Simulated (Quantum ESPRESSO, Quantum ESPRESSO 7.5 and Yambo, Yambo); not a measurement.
# MoS2 (2H monolayer): a self-consistent loop beyond G0W0, cycle by cycle

Wanted: G0W0 and self-consistent gaps of MoS2 (2H monolayer).

Program: Quantum ESPRESSO 7.5 and Yambo 5.3.0. Level of theory: PBE and many-body steps on it, plane waves. Results are calculated unless marked as measured.

**Experimental background.**

- Gap 1.869 eV: optical (excitonic) direct gap at K, PL peak energy, monolayer; micro-photoluminescence, 532 nm excitation; 4.2 K; monolayer (mechanically exfoliated from natural MoS2 onto SiO2/Si) on SiO2/Si (“Temperature induced crossing in the optical bandgap of mono and bilayer MoS2 on SiO2”, 2018, pmc:5876333).

- Gap 2.3 eV: quasiparticle (electronic) gap from STS, on graphene; scanning tunnelling spectroscopy; 77 K; monolayer on graphene (“Slow cooling and efficient extraction of C-exciton hot carriers in MoS2 monolayer”, 2017, pmc:5227064).

- Gap 2.75 eV: quasiparticle (electronic) gap from STS, without graphene; scanning tunnelling spectroscopy; 77 K; monolayer (“Slow cooling and efficient extraction of C-exciton hot carriers in MoS2 monolayer”, 2017, pmc:5227064).

- Gap 2.44 eV: quasiparticle gap onset from absorbance critical point analysis; optical absorbance, critical point analysis; 300 K; monolayer (exfoliated monolayer on SiO2/Si) on SiO2 (“Impact of intrinsic and extrinsic imperfections on the electronic and optical properties of MoS2”, 2019, arxiv:1905.01242).

- Gap 1.83 eV: direct optical gap from strongest PL peak at 678.5 nm; photoluminescence, 532 nm; monolayer (CVD-grown triangular monolayer) on SiO2/Si (“Research on the Preparation and Spectral Characteristics of Graphene/TMDs Hetero-structures”, 2020, pmc:7688792).

This is a selection; 32 further reports are not listed.

## Step 1: The structure

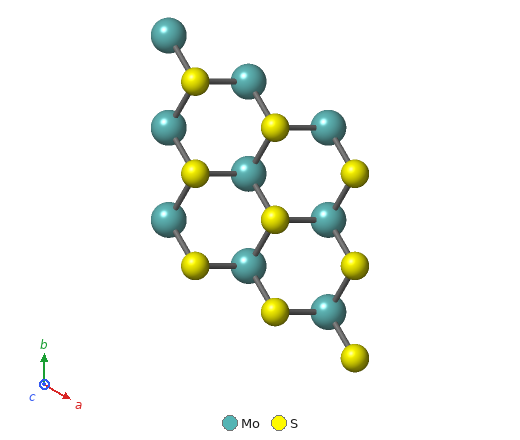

The starting structure, seen from above (molybdenum teal, sulfur yellow). 3×3×1 cells are drawn.

The cell holds 3 atoms: 1 Mo and 2 S. Cell: a = 3.185 Å, b = 3.185 Å, c = 16.000 Å, α = 90.0°, β = 90.0°, γ = 120.0°. It derives from  ([{'formula': 'MoS2', 'spacegroup': 194, 'source': 'prototype of the bulk crystal'}]). Vacuum lies along c.

The structure was relaxed with PBE. The runs that relaxed it are not among those shown.

## Step 2: Empty states on the mesh, 6×6×1 mesh, 65 bands

This step: Quantum ESPRESSO 7.5; DFT, PBE, plane waves, norm-conserving pseudopotentials.

The sums over transitions need many empty states on a uniform mesh; this step solves for them.

Input file pw.in:

```
&control
  calculation = 'nscf'
  prefix = 'x'
  outdir = 'o'
  pseudo_dir = 'pseudo'
/
&system
  ibrav = 0
  nat = 3
  ntyp = 2
  ecutwfc = 72.0
  nbnd = 65
  force_symmorphic = .true.
/
&electrons
  conv_thr = 1e-9
  electron_maxstep = 80
  diago_full_acc = .true.
  diago_thr_init = 5e-6
/
ATOMIC_SPECIES
  Mo 95.95 Mo.upf
  S 32.06 S.upf
CELL_PARAMETERS angstrom
  3.1851871491 0.0000000002 0.0000000000
  -1.5925935747 2.7584529868 0.0000000000
  0.0000000000 0.0000000000 16.0000000000
ATOMIC_POSITIONS crystal
  Mo 0.3333333333 0.6666666667 0.5000000000
  S 0.6666666667 0.3333333333 0.5976878827
  S 0.6666666667 0.3333333333 0.4023121173
K_POINTS automatic
  6 6 1 0 0 0
```

Command:

```sh
> OMP_NUM_THREADS=1 mpirun -n 8 pw.x -nk 4 -in pw.in > pw.out
```

The log of the run:

```text
Program PWSCF v.7.5 starts

     This program is part of the open-source Quantum ESPRESSO suite
     for quantum simulation of materials; please cite
         "P. Giannozzi et al., J. Phys.:Condens. Matter 21 395502 (2009);
         "P. Giannozzi et al., J. Phys.:Condens. Matter 29 465901 (2017);
         "P. Giannozzi et al., J. Chem. Phys. 152 154105 (2020);
     in publications or presentations arising from this work. More details at

     Atomic positions and unit cell read from directory:
     o/x.save/

     Message from routine setup:
[...]
29.4691

          k =-0.0000 0.3849 0.0000 (  9806 PWs)   bands (ev):

[...]
22.4930  23.7089  23.8251  23.9900  24.4341  24.8247  24.8695  25.9108
    26.1224  26.7360  26.7833  27.2192  27.3668  28.0212  28.6856  28.8619
    28.9903

          k = 0.0000-0.5774 0.0000 (  9802 PWs)   bands (ev):

     [... further k-points ...]

     highest occupied, lowest unoccupied level (ev):     0.2653    1.9226

     XML data file, pseudopotentials, collected wavefunctions

=------------------------------------------------------------------------------=
   JOB DONE.
=------------------------------------------------------------------------------=
```

Elapsed: 6.8 s, on 8 MPI ranks of Arm Neoverse V2, shared host; peak memory 0.64 GiB.

Numbers from this step:

```
gap                                                           : 1.657 eV
k of the valence top                                          : 0, 0, 0
k of the conduction bottom                                    : 0.3333, 0.3333, 0
least direct gap                                              : 1.676 eV
k points computed                                             : 7
lowest point of the top converged band, above the valence top : 27.62 eV
```

On this mesh the gap is 1.657 eV.

The density comes from a self-consistent run that is not shown.

## Step 3: Conversion and set-up

This step: Yambo 5.3.0; conversion and set-up on PBE, plane waves, norm-conserving pseudopotentials.

The states are converted to the many-body program's format and the q mesh is built.

Command:

```sh
> (cd o/x.save; p2y > p2y.log; mv SAVE ../..); yambo > setup.log
```

The log of the run:

```text
 Yambo, version 5.3.0

 [02] CORE Variables Setup
 =========================

  [02.01] Unit cells
  ==================

  Cell kind             :  HCP
  Atoms in the cell     :  Mo  S
  number of Mo atoms    :  1
  number of S  atoms    :  2

  List of atomic masses
  Mass of Mo    :  95.95000
  Mass of S     :  32.06000

  List of atomic coordinates    : [cc]
  Mo1       : -0.48993E-09   3.4751       15.118      order 1
  S1       :   3.00957   1.73757  18.07146  order 2
  S2       :   3.00957   1.73757  12.16416  order 3

[...]
BZ  Q-points                                      :   36

 K/Q-points units:
 rlu = crystal or reduced units; cc = cartesian coordinates; iku = interal k-units

 Q [1]          [rlu]:  0.000000  0.000000  0.000000
 Q [2]          [rlu]: -0.13403E-16  0.16667       0.0000
 Q [3]          [rlu]: -0.26805E-16  0.33333       0.0000
 Q [4]          [rlu]:  0.40208E-16 -0.50000       0.0000
 Q [5]          [rlu]:  0.166667  0.166667  0.000000
 Q [6]          [rlu]:  0.166667  0.333333  0.000000
 Q [7]          [rlu]:  0.333333  0.333333  0.000000

  [03.01] X indexes
  =================

   [03.01.01] Sigma indexes
   ========================

 [06] Game Over & Game summary
```

## Step 4: G0W0

Now the one-shot GW correction: screening in the RPA, then the self-energy of the levels asked for.

This step: G0W0 on PBE, plane waves, norm-conserving pseudopotentials.

Input file gw1.in:

```
HF_and_locXC
gw0
dyson
ppa
em1d
rim_cut
rim_w
RandQpts= 3000000
RandGvec= 100 RL
CUTGeo= "slab z"
RandGvecW= 9 RL
EXXRLvcs= 72 Ry
VXCRLvcs= 288 Ry
Chimod= "HARTREE"
% BndsRnXp
 1 | 65 |
%
NGsBlkXp= 7 Ry
% LongDrXp
 1 | 1 | 0 |
%
% GbndRnge
 1 | 65 |
%
DysSolver= "n"
ExtendOut
PPAPntXp= 27.21138 eV
% QPkrange
 1 | 1 | 12 | 15 |
 7 | 7 | 12 | 15 |
%
```

Command:

```sh
> OMP_NUM_THREADS=2 mpirun -n 4 yambo -F gw1.in -J gw1 -C gw1 > gw1.log
```

The log of the run:

```text
 Yambo, version 5.3.0

 [02] CORE Variables Setup
 =========================

  [... cell, symmetries and grids as in the set-up ...]

  [02.05] Energies & Occupations
  ==============================

  [X] === General ===
  [X] Electronic Temperature                        :  0.000000  0.000000 [eV K]
  [X] Bosonic    Temperature                        :  0.000000  0.000000 [eV K]
  [X] Finite Temperature mode                       : no
  [X] El. density                                   :  0.18495E+24 [cm-3]
  [X] Fermi Level                                   :  0.265298 [eV]

  [X] === Gaps and Widths ===
  [X] Conduction Band Min                           :  1.657324 [eV]
  [X] Valence Band Max                              :  0.000000 [eV]
  [X] Filled Bands                                  :  13
  [X] Empty Bands                                   :   14   65
  [X] Direct Gap                                    :  1.675645 [eV]
  [X] Direct Gap localized at k                     :   7
  [X] Indirect Gap                                  :  1.657324 [eV]
  [X] Indirect Gap between kpts                     :   1   7
  [X] Last valence band width                       :  0.962497 [eV]
  [X] 1st conduction band width                     :  1.095037 [eV]

 [03] Transferred momenta grid and indexing
 ==========================================

 IBZ Q-points                                      :   7
 BZ  Q-points                                      :   36

 K/Q-points units:
 rlu = crystal or reduced units; cc = cartesian coordinates; iku = interal k-units

 Q [1]          [rlu]:  0.000000  0.000000  0.000000
 Q [2]          [rlu]: -0.13403E-16  0.16667       0.0000
 Q [3]          [rlu]: -0.26805E-16  0.33333       0.0000
 Q [4]          [rlu]:  0.40208E-16 -0.50000       0.0000
 Q [5]          [rlu]:  0.166667  0.166667  0.000000
 Q [6]          [rlu]:  0.166667  0.333333  0.000000
 Q [7]          [rlu]:  0.333333  0.333333  0.000000

 [04] Coloumb potential Random Integration (RIM)
 ===============================================

 Performing RIM of v_slab

  [04.01] RIM initialization
  ==========================

  * Diagonal components only detected *

  8 x (sBL volume)        :  0.058105 [a.u.]
  sBZ random points       :  3000000
  Points outside the sBZ  :  24000829
  RL volume               :  0.261470 [a.u.]
  Integrated volume       :  0.261461 [a.u.]

  [04.02] RIM integrals
  =====================

  Gamma point sphere radius             :  0.047170 [a.u.]
  Points outside the sphere             :  2398884
  [Int_sBZ(q=0) 1/q^2]*(Vol_sBZ)^(-1/3) =:  7.613553
                                 should be <:  7.795600

  Summary of Coulomb integrals for non-metallic bands |Q|[au] RIM/Bare

  Q [1] 0.100000E-4 0.976648 * Q [2] 0.200893 1.066528
  Q [5] 0.347956 1.040626 * Q [3] 0.401785 1.032674
  Q [6] 0.531512 1.019833 * Q [4] 0.602678 1.015592
  Q [7] 0.695913 1.011635
  Non-periodic chartesian directions : none
  Optical renormalization            :  30.23562 [au]
  Polarizability dimension           : length

 [05] Coloumb potential CutOffslab
 =================================

 Cut directionsZ
 Slab Cutoff:Z
 Symmetry test passed : yes

 [06] Dipoles
 ============

  [06.01] Setup: observables and procedures
  =========================================

  [WARNING] [x,Vnl] slows the Dipoles computation. To neglect it rename the ns.kb_pp file

 [07] Dynamic Dielectric Matrix (PPA)
 ====================================

 [WR./gw1//ndb.pp]---------------------------------------------------------------
  Brillouin Zone Q/K grids (IBZ/BZ)                :    7   36    7   36
  RL vectors                                       :  12105 [WF]
  Coulomb cutoff potential                         : slab z
  Electronic Temperature                           :  0.000000 [K]
  Bosonic    Temperature                           :  0.000000 [K]
  PPA    diel. fun.  energies                      : Perdew, Burke & Ernzerhof(X)+Perdew, Burke & Ernzerhof(C)
[...]
E_xc :  -24.84285 [Ry]

  Local XC kind (lXC) : Perdew, Burke & Ernzerhof(X)+Perdew, Burke & Ernzerhof(C)
  Non-Local XC kind (nlXC) : Hartree-Fock

  Corrections @ K [1] :  [eV]
 <12|nlXC|12> = -17.83048 -0.34012E-17 <12|lXC|12> = -16.07671  0.37763E-15
 <13|nlXC|13> = -16.33797 -0.90770E-17 <13|lXC|13> = -15.34936  0.18882E-15
 <14|nlXC|14> = -11.15461  0.12606E-17 <14|lXC|14> = -15.61704  0.18882E-15
 <15|nlXC|15> = -11.15459  0.46214E-18 <15|lXC|15> = -15.61703 -0.18882E-15

  Corrections @ K [7] :  [eV]
 <12|nlXC|12> = -17.62197 -0.39201E-17 <12|lXC|12> = -14.49070  0.53105E-16
 <13|nlXC|13> = -16.85910 -0.12883E-16 <13|lXC|13> = -16.36294 -0.14161E-15
 <14|nlXC|14> = -13.44915  0.10791E-17 <14|lXC|14> = -17.57916  0.94408E-16
 <15|nlXC|15> = -10.37564  0.23277E-17 <15|lXC|15> = -15.33095 -0.18882E-15

  [08.01] Hartree-Fock occupations report
  =======================================

  [Hartree-Fock] === General ===
  [Hartree-Fock] Electronic Temperature             :  0.000000  0.000000 [eV K]
  [Hartree-Fock] Bosonic    Temperature             :  0.000000  0.000000 [eV K]
  [Hartree-Fock] Finite Temperature mode            : no
  [Hartree-Fock] El. density                        :  0.18495E+24 [cm-3]
  [Hartree-Fock] Fermi Level                        :  0.265298 [eV]

  [Hartree-Fock] === Gaps and Widths ===
  [Hartree-Fock] Conduction Band Min                :  1.934129 [eV]
  [Hartree-Fock] Valence Band Max                   : -0.286826 [eV]
  [Hartree-Fock] Filled Bands                       :  13
  [Hartree-Fock] Empty Bands                        :   14   65
  [Hartree-Fock] Direct Gap                         :  2.581975 [eV]
  [Hartree-Fock] Direct Gap localized at k          :  2
  [Hartree-Fock] Indirect Gap                       :  2.220955 [eV]
  [Hartree-Fock] Indirect Gap between kpts          :   2   5
  [Hartree-Fock] Last valence band width            :  0.701788 [eV]
  [Hartree-Fock] 1st conduction band width          :  5.280664 [eV]

 [09] Dyson equation: Newton solver
 ==================================

  [09.01] RIM-W interpolation
  ===========================

  [WARNING] RIM-W works only for 2D semiconductors with slab cutoff
  Found compatible q grid: 2D
  q_min[ 1 ]:  0.16667      0.71655E-12   0.0000     [rlu]
   0.166667  0.083333  0.000000 [iku]
  q_min[ 2 ]:  0.13403E-16  0.16667       0.0000     [rlu]
  -0.12084E-10  0.16667       0.0000     [iku]
  G-vectors :   9
  G-vectors loaded:   65
  Number of interpolated frequencies:  2

  Evaluating coefficients q = 0
  Evaluating coefficients q = 0

  [09.02] RIM-W integrals
  =======================

  8 x (sBL volume)        :  0.058105 [a.u.]
  sBZ random points       :  3000000
  Points outside the sBZ  :  24000829
  RL volume               :  0.261470 [a.u.]
  Integrated volume       :  0.261461 [a.u.]

  [09.03] RIM integrals
  =====================

  Comparison between head Wc = W - v averages: < Wc > [au] RIM-W/RIM

   < -Wc [Q = 1] > 0.422543E-1 0.612326E-4 * < -Wc [Q = 2] > 0.005301 0.005085
   < -Wc [Q = 3] > 0.913639E-3 0.895047E-3 * < -Wc [Q = 4] > 0.306565E-3 0.303279E-3
   < -Wc [Q = 5] > 0.001334 0.001300 * < -Wc [Q = 6] > 0.434300E-3 0.429264E-3
   < -Wc [Q = 7] > 0.206103E-3 0.204734E-3

  Comparison between head Wc = W - v averages: < Wc > [au] RIM-W/RIM

   < -Wc [G = 1,G`=0] > 0.422543E-1 0.612326E-4 * < -Wc [G = 2,G`=0] >-0.002935 0.000000
   < -Wc [G = 3,G`=0] >-0.002935 0.000000 * < -Wc [G = 4,G`=0] > 0.521272E-4  0.00000
   < -Wc [G = 5,G`=0] > 0.521272E-4  0.00000 * < -Wc [G = 6,G`=0] > 0.166930E-3  0.00000
   < -Wc [G = 7,G`=0] > 0.166930E-3  0.00000 * < -Wc [G = 8,G`=0] >-0.399452E-4  0.00000
   < -Wc [G = 9,G`=0] >-0.399452E-4  0.00000

 [10] G0W0 (W PPA)
 =================

 [  GW  ] Bands range     :    1   65
 [GW/PPA] G damping       :  0.100000 [eV]

 QP @ state[ 1 ] K range:  1  1
 QP @ state[ 1 ] b range:  12  15
 QP @ state[ 2 ] K range:   7   7
 QP @ state[ 2 ] b range:  12  15

  Sc/G bands                                       :    1   65
  Sc/G damping                                     :  0.100000 ev
  Sc bands terminator                              : no
  Sx RL components                                 :   9759

  QP @ state[ 1 ] K range                          :  1  1
  QP @ state[ 1 ] b range                          :  12  15
  QP @ state[ 2 ] K range                          :   7   7
  QP @ state[ 2 ] b range                          :  12  15
  GF energies kind                                 : Perdew, Burke & Ernzerhof(X)+Perdew, Burke & Ernzerhof(C)
  GF WF`s kind                                     : Perdew, Burke & Ernzerhof(X)+Perdew, Burke & Ernzerhof(C)
  Xs energies kind                                 : Perdew, Burke & Ernzerhof(X)+Perdew, Burke & Ernzerhof(C)
  Xs WF`s kind                                     : Perdew, Burke & Ernzerhof(X)+Perdew, Burke & Ernzerhof(C)

 [14] Game Over & Game summary
```

This step gave:

```yaml
g0w0_gap_on_the_points_computed: 2.589 eV
starting_gap_on_the_mesh: 1.657 eV
k_of_the_valence_top: 0.3333, 0.3333, 0
k_of_the_conduction_bottom: 0.3333, 0.3333, 0
least_direct_g0w0_gap_on_the_computed_points: 2.589 eV
z_at_the_valence_top: 0.7384
z_at_the_conduction_bottom: 0.7343
```

The gap on the mesh goes from 1.66 eV to 2.59 eV, a correction of +0.93 eV.

## Step 5: evGW0, cycle 1

This step: evGW0 on PBE, plane waves, norm-conserving pseudopotentials.

gw3.in, as its differences from gw1.in of step 4:

```diff
@@ -28,4 +28,4 @@
 % QPkrange
- 1 | 1 | 12 | 15 |
- 7 | 7 | 12 | 15 |
+ 1 | 7 | 5 | 18 |
 %
+GfnQPdb= "E < ./gw2/ndb.QP"
```

Command:

```sh
> OMP_NUM_THREADS=2 mpirun -n 4 yambo -F gw3.in -J gw3,gw1_W -C gw3 > gw3.log
```

The log of the run:

```text
 Yambo, version 5.3.0

 [02] CORE Variables Setup
 =========================

  [... cell, symmetries and grids as in the set-up ...]

  [02.05] Energies & Occupations
  ==============================

  [X] === General ===
  [X] Electronic Temperature                        :  0.000000  0.000000 [eV K]
  [X] Bosonic    Temperature                        :  0.000000  0.000000 [eV K]
  [X] Finite Temperature mode                       : no
  [X] El. density                                   :  0.18495E+24 [cm-3]
  [X] Fermi Level                                   :  0.265298 [eV]

  [X] === Gaps and Widths ===
  [X] Conduction Band Min                           :  1.657324 [eV]
  [X] Valence Band Max                              :  0.000000 [eV]
  [X] Filled Bands                                  :  13
  [X] Empty Bands                                   :   14   65
  [X] Direct Gap                                    :  1.675645 [eV]
  [X] Direct Gap localized at k                     :   7
  [X] Indirect Gap                                  :  1.657324 [eV]
  [X] Indirect Gap between kpts                     :   1   7
  [X] Last valence band width                       :  0.962497 [eV]
  [X] 1st conduction band width                     :  1.095037 [eV]

 [03] Transferred momenta grid and indexing
 ==========================================

 IBZ Q-points                                      :   7
 BZ  Q-points                                      :   36

 K/Q-points units:
 rlu = crystal or reduced units; cc = cartesian coordinates; iku = interal k-units

 Q [1]          [rlu]:  0.000000  0.000000  0.000000
 Q [2]          [rlu]: -0.13403E-16  0.16667       0.0000
 Q [3]          [rlu]: -0.26805E-16  0.33333       0.0000
[...]
[G+QP] Indirect Gap                               :  2.588521 [eV]
  [G+QP] Indirect Gap between kpts                  :   7   7
  [G+QP] Last valence band width                    :  1.130763 [eV]
  [G+QP] 1st conduction band width                  :  0.930223 [eV]

  [coarse-grid] Minimum Bare Gap        [ev]:  1.657324
  [coarse-grid] Minimum Gap Correction  [ev]:  0.931197

  Eqp @ K [1]
  -59.86568 -34.65169 -34.45059 -34.45059 -14.04021 -12.97967  -6.25475  -2.82032
  -2.820384 -2.580768 -1.666442 -1.666294 -0.151013  3.518744  3.518438  3.695711
    3.69590   5.00543   6.17676   6.56293   7.32878   8.85276   8.93755  10.22358
[...]
Eqp @ K [2]
[...]
Eqp @ K [3]
[...]
Eqp @ K [4]
[...]
Eqp @ K [5]
[...]
Eqp @ K [6]
[...]
Eqp @ K [7]
[...]
5.87230   7.81991   7.71660   9.40744  10.10046  10.73700  11.11051  11.13786
   11.27696  11.43622  11.90271  12.12101  12.14998  12.20602  12.62768  13.07474

 [08] Dipoles
 ============

  [08.01] Setup: observables and procedures
  =========================================

 [09] Dynamic Dielectric Matrix (PPA)
 ====================================

  Sc/G bands                                       :    1   65
  Sc/G damping                                     :  0.100000 ev
  Sc bands terminator                              : no
  Sx RL components                                 :   9759

  QP @ state[ 1 ] K range                          :   1   7
  QP @ state[ 1 ] b range                          :   5  18
  GF energies kind                                 : Perdew, Burke & Ernzerhof(X)+Perdew, Burke & Ernzerhof(C)+ E < ./gw2/ndb.QP + @E Fit
  GF WF`s kind                                     : Perdew, Burke & Ernzerhof(X)+Perdew, Burke & Ernzerhof(C)
  Xs energies kind                                 : Perdew, Burke & Ernzerhof(X)+Perdew, Burke & Ernzerhof(C)
  Xs WF`s kind                                     : Perdew, Burke & Ernzerhof(X)+Perdew, Burke & Ernzerhof(C)

 [16] Game Over & Game summary
```

This step gave:

```yaml
quasiparticle_gap_on_the_mesh: 2.734 eV
gap_of_the_density_functional_on_the_mesh: 1.657 eV
k_of_the_valence_top: 0.3333, 0.3333, 0
k_of_the_conduction_bottom: 0.3333, 0.3333, 0
least_direct_quasiparticle_gap_on_the_computed_points: 2.734 eV
z_at_the_valence_top: 0.7416
z_at_the_conduction_bottom: 0.7572
```

Against G0W0 in Yambo (6×6×1 mesh, 65 bands, screening to 95.2 eV, Godby-Needs plasmon pole), the gap moves by +0.145 eV.

The program's own table gives 2.932 eV, which is too large where the input levels are shifted: this version takes Σc at the unshifted level E₀, yet steps from the shifted one. The value above is the Newton step from E₀, E₀ + Z(Σc + Σx − Vxc), rebuilt from the printed columns.

(Part 1 of 2 ends here.)

[Paths, hosts, dates, memory and timing lines, banners, echoed tables and standing remarks are left out of the program output.]

[Logs are printed without paths, hosts, clocks, repeated set-up lines and the standing remarks that a program may print on its own settings, such as how far it seeks lower states.]

[Runs of the session that timed out or met a known fault of the program may be left out.]

[Hosts, paths, dates, database ids (printed as entryN), source tags and the programs' standing remarks are cut or masked in the printed files.]
